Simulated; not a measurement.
# Si2O (triplet): PBE, r2SCAN, PBE0, B3LYP, CAM-B3LYP over vertical spin and charge gaps and displaced geometries, cc-pVDZ

How well do these functionals follow the top wave-function level for Si2O (triplet) over vertical spin and charge gaps and displaced geometries?

Program: an electronic-structure code, Gaussian basis. Level of theory: cc-pVDZ, all electrons in the functionals. These are calculated values, not measurements.

To be run: PBE, r2SCAN, PBE0, B3LYP, CAM-B3LYP, at charge 0, triplet; charge 0, singlet; charge 0, quintet; charge 1, doublet; charge 1, quartet; displaced geometry v1; displaced geometry v2 (not every functional at every point).

41 further runs of the same task are left out: 10 for a known fault of the program, 19 that didn't finish, 12 set aside as unsound or not needed.

## Step 1: The geometry

The geometry is a PBE0/def2-TZVP stationary point (not a proven minimum).

3 atoms, charge 0, spin multiplicity 3.

Atoms are counted from 1 here; the program's logs count them from 0.

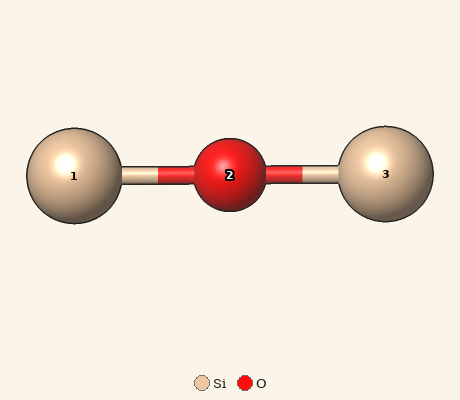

The geometry (silicon light orange, oxygen red); atoms are numbered from 1 in the order of the file.

No dispersion term is added. B3LYP takes the VWN-RPA correlation.

The geometry shown and the zero of energy belong to the point charge 0, triplet. The yardstick, UCCSD(T), and other wave-function levels (R restricted, U unrestricted, valence and pair active spaces) come from earlier runs.

## Step 2: PBE, charge 0, triplet

Contents of in.yaml:

```yaml
crystal:
  periodic: [false, false, false]
  atoms:
    - {symbol: Si, position_ang: [0.000000, 0.000000, 1.638100]}
    - {symbol: O, position_ang: [0.000000, 0.000000, 0.000000]}
    - {symbol: Si, position_ang: [0.000000, 0.000000, -1.638100]}
basis:
  gaussian: {orbitals: cc-pVDZ}
magnetization: {spin_polarized: true, initial_magnetization: 2}
hamiltonian: {xc: {name: PBE}}
output: {orbitals: {seedname: orbitals}}
```

Started as:

```bash
> dft run in.yaml --threads 1 --pin off --events-out ev --progress --plain --max-ram 2393MiB
```

Output (excerpt; [...] marks lines left out):

```text
Functional definition: PBE
  name "PBE"
  cite "Perdew, Burke & Ernzerhof, Phys. Rev. Lett. 77, 3865 (1996) doi:10.1103/PhysRevLett.77.3865"
  parent pbe
[...]
611 factors; their error is unknown
[...]
mean field -17790.49080643 eV, -653.7884783085 hartree, gradient 3.6e-5 eV, S^2 2.013828; 9 other end points of the search recorded, 0 dependent functions left out
reference -17790.49083675 eV, -653.7884794227 hartree; 19, 17 occupied and 31, 33 virtual orbitals, 611 factors
Total energy: -17790.49083675 eV, -653.7884794227 hartree
```

Wall time 7.5 s (1 thread of Arm Neoverse V2, shared host).

From the report: ⟨S²⟩ of the determinant 2.014 (pure triplet: 2.00).

## Step 3: PBE, charge 0, singlet

Changes to in.yaml since step 2:

```diff
@@ -8,3 +8,3 @@
   gaussian: {orbitals: cc-pVDZ}
-magnetization: {spin_polarized: true, initial_magnetization: 2}
+magnetization: {spin_polarized: true, initial_magnetization: 0}
 hamiltonian: {xc: {name: PBE}}
```

Same command.

Output (excerpt; [...] marks lines left out):

```text
Functional definition: PBE
  name "PBE"
  cite "Perdew, Burke & Ernzerhof, Phys. Rev. Lett. 77, 3865 (1996) doi:10.1103/PhysRevLett.77.3865"
  parent pbe
[...]
611 factors; their error is unknown
[...]
mean field -17790.29269339 eV, -653.7811977887 hartree, gradient 1.1e-5 eV, S^2 1.010816; 14 other end points of the search recorded, 0 dependent functions left out
reference -17790.29272220 eV, -653.7811988474 hartree; 18, 18 occupied and 32, 32 virtual orbitals, 611 factors
Total energy: -17790.29272220 eV, -653.7811988474 hartree
```

It took 13 s on 1 thread of Arm Neoverse V2, shared host.

From the report: ⟨S²⟩ of the determinant 1.011 (pure singlet: 0.00). The determinant is far from a pure spin state, so its energy mixes those of several spin states (harmless only where they are near-degenerate, as at dissociation).

From charge 0, triplet: +0.198 eV.

## Step 4: PBE, charge 0, quintet

Changes to in.yaml since step 3:

```diff
@@ -8,3 +8,3 @@
   gaussian: {orbitals: cc-pVDZ}
-magnetization: {spin_polarized: true, initial_magnetization: 0}
+magnetization: {spin_polarized: true, initial_magnetization: 4}
 hamiltonian: {xc: {name: PBE}}
```

Same command.

Output (excerpt; [...] marks lines left out):

```text
Functional definition: PBE
  name "PBE"
  cite "Perdew, Burke & Ernzerhof, Phys. Rev. Lett. 77, 3865 (1996) doi:10.1103/PhysRevLett.77.3865"
  parent pbe
[...]
611 factors; their error is unknown
[...]
mean field -17786.50065563 eV, -653.6418429711 hartree, gradient 5.9e-6 eV, S^2 6.006507; 7 other end points of the search recorded, 0 dependent functions left out
reference -17786.50068520 eV, -653.6418440579 hartree; 20, 16 occupied and 30, 34 virtual orbitals, 611 factors
Total energy: -17786.50068520 eV, -653.6418440579 hartree
```

Wall time 6.5 s (1 thread of Arm Neoverse V2, shared host).

From the report: ⟨S²⟩ of the determinant 6.007 (pure quintet: 6.00).

From charge 0, triplet: +3.990 eV.

## Step 5: PBE, charge 1, doublet

Changes to in.yaml since step 4:

```diff
@@ -8,3 +8,4 @@
   gaussian: {orbitals: cc-pVDZ}
-magnetization: {spin_polarized: true, initial_magnetization: 4}
+total_charge: 1
+magnetization: {spin_polarized: true, initial_magnetization: 1}
 hamiltonian: {xc: {name: PBE}}
```

Same command.

Output (excerpt; [...] marks lines left out):

```text
Functional definition: PBE
  name "PBE"
  cite "Perdew, Burke & Ernzerhof, Phys. Rev. Lett. 77, 3865 (1996) doi:10.1103/PhysRevLett.77.3865"
  parent pbe
[...]
611 factors; their error is unknown
[...]
mean field -17783.75213266 eV, -653.5408366152 hartree, gradient 1.1e-5 eV, S^2 0.756756; 5 other end points of the search recorded, 0 dependent functions left out
reference -17783.75216252 eV, -653.5408377126 hartree; 18, 17 occupied and 32, 33 virtual orbitals, 611 factors
Total energy: -17783.75216252 eV, -653.5408377126 hartree
```

It took 2.9 s on 1 thread of Arm Neoverse V2, shared host.

From the report: ⟨S²⟩ of the determinant 0.757 (pure doublet: 0.75).

From charge 0, triplet: +6.739 eV.

## Step 6: PBE, charge 1, quartet

Changes to in.yaml since step 5:

```diff
@@ -9,3 +9,3 @@
 total_charge: 1
-magnetization: {spin_polarized: true, initial_magnetization: 1}
+magnetization: {spin_polarized: true, initial_magnetization: 3}
 hamiltonian: {xc: {name: PBE}}
```

Launched as before.

Output (excerpt; [...] marks lines left out):

```text
Functional definition: PBE
  name "PBE"
  cite "Perdew, Burke & Ernzerhof, Phys. Rev. Lett. 77, 3865 (1996) doi:10.1103/PhysRevLett.77.3865"
  parent pbe
[...]
611 factors; their error is unknown
[...]
mean field -17780.38601374 eV, -653.4171340265 hartree, gradient 1.5e-5 eV, S^2 3.758436; 13 other end points of the search recorded, 0 dependent functions left out
reference -17780.38604504 eV, -653.4171351766 hartree; 19, 16 occupied and 31, 34 virtual orbitals, 611 factors
Total energy: -17780.38604504 eV, -653.4171351766 hartree
```

Run time: 7.5 s. Hardware: 1 thread of Arm Neoverse V2, shared host.

From the report: ⟨S²⟩ of the determinant 3.758 (pure quartet: 3.75).

From charge 0, triplet: +10.105 eV.

## Step 7: PBE, displaced geometry v1

Contents of in.yaml:

```yaml
crystal:
  periodic: [false, false, false]
  atoms:
    - {symbol: Si, position_ang: [-0.015433, -0.009008, 1.659740]}
    - {symbol: O, position_ang: [-0.016266, -0.025151, 0.010487]}
    - {symbol: Si, position_ang: [0.031698, 0.034159, -1.670227]}
basis:
  gaussian: {orbitals: cc-pVDZ}
magnetization: {spin_polarized: true, initial_magnetization: 2}
hamiltonian: {xc: {name: PBE}}
output: {orbitals: {seedname: orbitals}}
```

Same command.

Output (excerpt; [...] marks lines left out):

```text
Functional definition: PBE
  name "PBE"
  cite "Perdew, Burke & Ernzerhof, Phys. Rev. Lett. 77, 3865 (1996) doi:10.1103/PhysRevLett.77.3865"
  parent pbe
[...]
611 factors; their error is unknown
[...]
mean field -17790.56593481 eV, -653.7912392257 hartree, gradient 7.3e-5 eV, S^2 2.014511; 10 other end points of the search recorded, 0 dependent functions left out
reference -17790.56596514 eV, -653.7912403401 hartree; 19, 17 occupied and 31, 33 virtual orbitals, 611 factors
Total energy: -17790.56596514 eV, -653.7912403401 hartree
```

It took 7 s on 1 thread of Arm Neoverse V2, shared host.

From the report: ⟨S²⟩ of the determinant 2.015 (pure triplet: 2.00).

From charge 0, triplet: -0.075 eV.

## Step 8: PBE, displaced geometry v2

Contents of in.yaml:

```yaml
crystal:
  periodic: [false, false, false]
  atoms:
    - {symbol: Si, position_ang: [0.084376, 0.005225, 1.633098]}
    - {symbol: O, position_ang: [-0.080498, 0.013599, 0.006591]}
    - {symbol: Si, position_ang: [-0.003878, -0.018825, -1.639689]}
basis:
  gaussian: {orbitals: cc-pVDZ}
magnetization: {spin_polarized: true, initial_magnetization: 2}
hamiltonian: {xc: {name: PBE}}
output: {orbitals: {seedname: orbitals}}
```

Same command.

Output (excerpt; [...] marks lines left out):

```text
Functional definition: PBE
  name "PBE"
  cite "Perdew, Burke & Ernzerhof, Phys. Rev. Lett. 77, 3865 (1996) doi:10.1103/PhysRevLett.77.3865"
  parent pbe
[...]
611 factors; their error is unknown
[...]
mean field -17790.48133502 eV, -653.7881302405 hartree, gradient 6.1e-5 eV, S^2 2.013901; 10 other end points of the search recorded, 0 dependent functions left out
reference -17790.48136501 eV, -653.7881313427 hartree; 19, 17 occupied and 31, 33 virtual orbitals, 611 factors
Total energy: -17790.48136501 eV, -653.7881313427 hartree
```

Wall time 8.5 s (1 thread of Arm Neoverse V2, shared host).

From the report: ⟨S²⟩ of the determinant 2.014 (pure triplet: 2.00).

From charge 0, triplet: +0.009 eV.

## Step 9: r2SCAN, charge 0, triplet

Contents of in.yaml:

```yaml
crystal:
  periodic: [false, false, false]
  atoms:
    - {symbol: Si, position_ang: [0.000000, 0.000000, 1.638100]}
    - {symbol: O, position_ang: [0.000000, 0.000000, 0.000000]}
    - {symbol: Si, position_ang: [0.000000, 0.000000, -1.638100]}
basis:
  gaussian: {orbitals: cc-pVDZ}
magnetization: {spin_polarized: true, initial_magnetization: 2}
hamiltonian: {xc: {name: r2SCAN}}
output: {forces: true}
```

Same command.

Output:

```text
Functional definition: r2SCAN
  name "r2SCAN"
  cite "Furness, Kaplan, Ning, Perdew & Sun, J. Phys. Chem. Lett. 11, 8208 (2020) doi:10.1021/acs.jpclett.0c02405"
  cite "Furness, Kaplan, Ning, Perdew & Sun, J. Phys. Chem. Lett. 11, 9248 (2020) doi:10.1021/acs.jpclett.0c03077"
  parent r2scan
  parameter k0 = 0.174
  parameter k1 = 0.065
  parameter a1 = 4.9479
  exchange = r2scan_x(k0 = k0, k1 = k1, a1 = a1)
  correlation = r2scan_c
611 factors; their error is unknown
mean field evaluation 1: about -17793.3280 eV, gradient 3.6e1 eV
mean field evaluation 2: about -17745.4462 eV, gradient 1.0e2 eV
mean field evaluation 4: about -17797.9386 eV, gradient 1.6e0 eV
mean field evaluation 8: about -17797.9412 eV, gradient 1.5e-2 eV
mean field evaluation 16: about -17796.7764 eV, gradient 5.9e0 eV
mean field evaluation 32: about -17796.7683 eV, gradient 1.3e-1 eV
mean field evaluation 64: about -17797.9211 eV, gradient 6.5e-1 eV
mean field -17797.94122429 eV, -654.0622761147 hartree, gradient 2.1e-5 eV, S^2 2.030354; 10 other end points of the search recorded, 0 dependent functions left out
the calculation of the forces begins
reference -17797.94123378 eV, -654.0622764634 hartree; 19, 17 occupied and 31, 33 virtual orbitals, 611 factors
Total energy: -17797.94123378 eV, -654.0622764634 hartree
Atom 0 at     0.000000     0.000000     1.638100 Å, force    -0.000000     0.000000     1.522740 eV/Å
Atom 1 at     0.000000     0.000000     0.000000 Å, force     0.000000    -0.000000     0.000000 eV/Å
Atom 2 at     0.000000     0.000000    -1.638100 Å, force    -0.000000     0.000000    -1.522740 eV/Å
Dipole moment:     0.000000    -0.000000    -0.000000 e Å
```

Wall time 16 s (1 thread of Arm Neoverse V2, shared host).

From the report: ⟨S²⟩ of the determinant 2.030 (pure triplet: 2.00).

## Step 10: r2SCAN, charge 0, singlet

Changes to in.yaml since step 9:

```diff
@@ -8,3 +8,3 @@
   gaussian: {orbitals: cc-pVDZ}
-magnetization: {spin_polarized: true, initial_magnetization: 2}
+magnetization: {spin_polarized: true, initial_magnetization: 0}
 hamiltonian: {xc: {name: r2SCAN}}
```

Same command.

Output:

```text
Functional definition: r2SCAN
  name "r2SCAN"
  cite "Furness, Kaplan, Ning, Perdew & Sun, J. Phys. Chem. Lett. 11, 8208 (2020) doi:10.1021/acs.jpclett.0c02405"
  cite "Furness, Kaplan, Ning, Perdew & Sun, J. Phys. Chem. Lett. 11, 9248 (2020) doi:10.1021/acs.jpclett.0c03077"
  parent r2scan
  parameter k0 = 0.174
  parameter k1 = 0.065
  parameter a1 = 4.9479
  exchange = r2scan_x(k0 = k0, k1 = k1, a1 = a1)
  correlation = r2scan_c
611 factors; their error is unknown
mean field evaluation 1: about -17792.4890 eV, gradient 3.6e1 eV
mean field evaluation 2: about -17743.4610 eV, gradient 1.1e2 eV
mean field evaluation 4: about -17796.9643 eV, gradient 2.7e0 eV
mean field evaluation 8: about -17797.0028 eV, gradient 1.7e0 eV
mean field evaluation 16: about -17797.7671 eV, gradient 8.0e-3 eV
mean field evaluation 32: about -17797.2267 eV, gradient 8.5e-3 eV
mean field evaluation 64: about -17796.6458 eV, gradient 3.1e-2 eV
mean field evaluation 96: about -17797.0097 eV, gradient 1.2e-1 eV
mean field evaluation 128: about -17797.1581 eV, gradient 1.9e0 eV
mean field evaluation 160: about -17795.3838 eV, gradient 2.3e-1 eV
mean field -17797.76590359 eV, -654.0558331981 hartree, gradient 1.4e-5 eV, S^2 1.023644; 15 other end points of the search recorded, 0 dependent functions left out
the calculation of the forces begins
reference -17797.76591290 eV, -654.0558335399 hartree; 18, 18 occupied and 32, 32 virtual orbitals, 611 factors
Total energy: -17797.76591290 eV, -654.0558335399 hartree
Atom 0 at     0.000000     0.000000     1.638100 Å, force     0.000000     0.000000     1.529422 eV/Å
Atom 1 at     0.000000     0.000000     0.000000 Å, force    -0.000000    -0.000000     0.000000 eV/Å
Atom 2 at     0.000000     0.000000    -1.638100 Å, force     0.000000     0.000000    -1.529422 eV/Å
Dipole moment:     0.000000    -0.000000    -0.000000 e Å
```

Run time: 29 s. Hardware: 1 thread of Arm Neoverse V2, shared host.

From the report: ⟨S²⟩ of the determinant 1.024 (pure singlet: 0.00). The determinant is far from a pure spin state, so its energy mixes those of several spin states (harmless only where they are near-degenerate, as at dissociation).

From charge 0, triplet: +0.175 eV.

## Step 11: r2SCAN, charge 0, quintet

Changes to in.yaml since step 10:

```diff
@@ -8,4 +8,3 @@
   gaussian: {orbitals: cc-pVDZ}
-magnetization: {spin_polarized: true, initial_magnetization: 0}
+magnetization: {spin_polarized: true, initial_magnetization: 4}
 hamiltonian: {xc: {name: r2SCAN}}
-output: {forces: true}
```

The command is unchanged.

Output (excerpt; [...] marks lines left out):

```text
Functional definition: r2SCAN
  name "r2SCAN"
  cite "Furness, Kaplan, Ning, Perdew & Sun, J. Phys. Chem. Lett. 11, 8208 (2020) doi:10.1021/acs.jpclett.0c02405"
  cite "Furness, Kaplan, Ning, Perdew & Sun, J. Phys. Chem. Lett. 11, 9248 (2020) doi:10.1021/acs.jpclett.0c03077"
  parent r2scan
[...]
611 factors; their error is unknown
[...]
mean field -17794.17324758 eV, -653.9238055247 hartree, gradient 1.6e-5 eV, S^2 6.009396; 14 other end points of the search recorded, 0 dependent functions left out
reference -17794.17325766 eV, -653.9238058950 hartree; 20, 16 occupied and 30, 34 virtual orbitals, 611 factors
Total energy: -17794.17325766 eV, -653.9238058950 hartree
```

It took 17 s on 1 thread of Arm Neoverse V2, shared host.

From the report: ⟨S²⟩ of the determinant 6.009 (pure quintet: 6.00).

From charge 0, triplet: +3.768 eV.

## Step 12: r2SCAN, charge 1, doublet

Changes to in.yaml since step 11:

```diff
@@ -8,3 +8,5 @@
   gaussian: {orbitals: cc-pVDZ}
-magnetization: {spin_polarized: true, initial_magnetization: 4}
+total_charge: 1
+magnetization: {spin_polarized: true, initial_magnetization: 1}
 hamiltonian: {xc: {name: r2SCAN}}
+output: {forces: true}
```

Same command.

Output:

```text
Functional definition: r2SCAN
  name "r2SCAN"
  cite "Furness, Kaplan, Ning, Perdew & Sun, J. Phys. Chem. Lett. 11, 8208 (2020) doi:10.1021/acs.jpclett.0c02405"
  cite "Furness, Kaplan, Ning, Perdew & Sun, J. Phys. Chem. Lett. 11, 9248 (2020) doi:10.1021/acs.jpclett.0c03077"
  parent r2scan
  parameter k0 = 0.174
  parameter k1 = 0.065
  parameter a1 = 4.9479
  exchange = r2scan_x(k0 = k0, k1 = k1, a1 = a1)
  correlation = r2scan_c
611 factors; their error is unknown
mean field evaluation 1: about -17772.2823 eV, gradient 7.0e1 eV
mean field evaluation 2: about -17638.8106 eV, gradient 1.4e2 eV
mean field evaluation 4: about -17791.0688 eV, gradient 4.0e0 eV
mean field evaluation 8: about -17791.1194 eV, gradient 3.2e-2 eV
mean field evaluation 16: about -17790.9565 eV, gradient 3.0e0 eV
mean field evaluation 32: about -17789.9552 eV, gradient 8.3e-1 eV
mean field -17791.11935834 eV, -653.8115771650 hartree, gradient 2.4e-5 eV, S^2 0.764070; 4 other end points of the search recorded, 0 dependent functions left out
the calculation of the forces begins
reference -17791.11936876 eV, -653.8115775482 hartree; 18, 17 occupied and 32, 33 virtual orbitals, 611 factors
Total energy: -17791.11936876 eV, -653.8115775482 hartree
Atom 0 at     0.000000     0.000000     1.638100 Å, force     0.000000    -0.000000     1.451744 eV/Å
Atom 1 at     0.000000     0.000000     0.000000 Å, force     0.000000     0.000000     0.000000 eV/Å
Atom 2 at     0.000000     0.000000    -1.638100 Å, force    -0.000000    -0.000000    -1.451744 eV/Å
Dipole moment:     0.000000    -0.000000    -0.000000 e Å
```

It took 11 s on 1 thread of Arm Neoverse V2, shared host.

From the report: ⟨S²⟩ of the determinant 0.764 (pure doublet: 0.75).

From charge 0, triplet: +6.822 eV.

## Step 13: r2SCAN, charge 1, quartet

Changes to in.yaml since step 12:

```diff
@@ -9,4 +9,3 @@
 total_charge: 1
-magnetization: {spin_polarized: true, initial_magnetization: 1}
+magnetization: {spin_polarized: true, initial_magnetization: 3}
 hamiltonian: {xc: {name: r2SCAN}}
-output: {forces: true}
```

Same command.

Output (excerpt; [...] marks lines left out):

```text
Functional definition: r2SCAN
  name "r2SCAN"
  cite "Furness, Kaplan, Ning, Perdew & Sun, J. Phys. Chem. Lett. 11, 8208 (2020) doi:10.1021/acs.jpclett.0c02405"
  cite "Furness, Kaplan, Ning, Perdew & Sun, J. Phys. Chem. Lett. 11, 9248 (2020) doi:10.1021/acs.jpclett.0c03077"
  parent r2scan
[...]
611 factors; their error is unknown
[...]
mean field -17787.98049016 eV, -653.6962258873 hartree, gradient 5.2e-5 eV, S^2 3.762338; 10 other end points of the search recorded, 0 dependent functions left out
reference -17787.98050095 eV, -653.6962262838 hartree; 19, 16 occupied and 31, 34 virtual orbitals, 611 factors
Total energy: -17787.98050095 eV, -653.6962262838 hartree
```

It took 19 s on 1 thread of Arm Neoverse V2, shared host.

From the report: ⟨S²⟩ of the determinant 3.762 (pure quartet: 3.75).

From charge 0, triplet: +9.961 eV.

## Step 14: r2SCAN, displaced geometry v1

Contents of in.yaml:

```yaml
crystal:
  periodic: [false, false, false]
  atoms:
    - {symbol: Si, position_ang: [-0.015433, -0.009008, 1.659740]}
    - {symbol: O, position_ang: [-0.016266, -0.025151, 0.010487]}
    - {symbol: Si, position_ang: [0.031698, 0.034159, -1.670227]}
basis:
  gaussian: {orbitals: cc-pVDZ}
magnetization: {spin_polarized: true, initial_magnetization: 2}
hamiltonian: {xc: {name: r2SCAN}}
output: {forces: true}
```

The command is unchanged.

Output:

```text
Functional definition: r2SCAN
  name "r2SCAN"
  cite "Furness, Kaplan, Ning, Perdew & Sun, J. Phys. Chem. Lett. 11, 8208 (2020) doi:10.1021/acs.jpclett.0c02405"
  cite "Furness, Kaplan, Ning, Perdew & Sun, J. Phys. Chem. Lett. 11, 9248 (2020) doi:10.1021/acs.jpclett.0c03077"
  parent r2scan
  parameter k0 = 0.174
  parameter k1 = 0.065
  parameter a1 = 4.9479
  exchange = r2scan_x(k0 = k0, k1 = k1, a1 = a1)
  correlation = r2scan_c
611 factors; their error is unknown
mean field evaluation 1: about -17793.3256 eV, gradient 3.6e1 eV
mean field evaluation 2: about -17739.3022 eV, gradient 1.1e2 eV
mean field evaluation 4: about -17795.0663 eV, gradient 1.5e1 eV
mean field evaluation 8: about -17798.0107 eV, gradient 1.6e-1 eV
mean field evaluation 16: about -17797.9906 eV, gradient 6.1e-4 eV
mean field evaluation 32: about -17797.0754 eV, gradient 6.4e-5 eV
mean field evaluation 64: about -17797.8167 eV, gradient 3.7e0 eV
mean field -17797.99059716 eV, -654.0640905343 hartree, gradient 3.1e-5 eV, S^2 2.031740; 10 other end points of the search recorded, 0 dependent functions left out
the calculation of the forces begins
reference -17797.99060671 eV, -654.0640908851 hartree; 19, 17 occupied and 31, 33 virtual orbitals, 611 factors
Total energy: -17797.99060671 eV, -654.0640908851 hartree
Atom 0 at    -0.015433    -0.009008     1.659740 Å, force    -0.032493    -0.042754     0.852700 eV/Å
Atom 1 at    -0.016266    -0.025151     0.010487 Å, force     0.056685     0.082862    -0.568345 eV/Å
Atom 2 at     0.031698     0.034159    -1.670227 Å, force    -0.024192    -0.040108    -0.284355 eV/Å
Dipole moment:     0.006163     0.009918     0.039145 e Å
```

Wall time 18 s (1 thread of Arm Neoverse V2, shared host).

From the report: ⟨S²⟩ of the determinant 2.032 (pure triplet: 2.00).

From charge 0, triplet: -0.049 eV.

## Step 15: r2SCAN, displaced geometry v2

Contents of in.yaml:

```yaml
crystal:
  periodic: [false, false, false]
  atoms:
    - {symbol: Si, position_ang: [0.084376, 0.005225, 1.633098]}
    - {symbol: O, position_ang: [-0.080498, 0.013599, 0.006591]}
    - {symbol: Si, position_ang: [-0.003878, -0.018825, -1.639689]}
basis:
  gaussian: {orbitals: cc-pVDZ}
magnetization: {spin_polarized: true, initial_magnetization: 2}
hamiltonian: {xc: {name: r2SCAN}}
```

Launched as before.

Output (excerpt; [...] marks lines left out):

```text
Functional definition: r2SCAN
  name "r2SCAN"
  cite "Furness, Kaplan, Ning, Perdew & Sun, J. Phys. Chem. Lett. 11, 8208 (2020) doi:10.1021/acs.jpclett.0c02405"
  cite "Furness, Kaplan, Ning, Perdew & Sun, J. Phys. Chem. Lett. 11, 9248 (2020) doi:10.1021/acs.jpclett.0c03077"
  parent r2scan
[...]
611 factors; their error is unknown
[...]
mean field -17797.92790113 eV, -654.0617864979 hartree, gradient 3.9e-5 eV, S^2 2.030466; 10 other end points of the search recorded, 0 dependent functions left out
reference -17797.92791064 eV, -654.0617868472 hartree; 19, 17 occupied and 31, 33 virtual orbitals, 611 factors
Total energy: -17797.92791064 eV, -654.0617868472 hartree
```

Wall time 21 s (1 thread of Arm Neoverse V2, shared host).

From the report: ⟨S²⟩ of the determinant 2.030 (pure triplet: 2.00).

From charge 0, triplet: +0.013 eV.

(Part 1 of 3 ends here.)
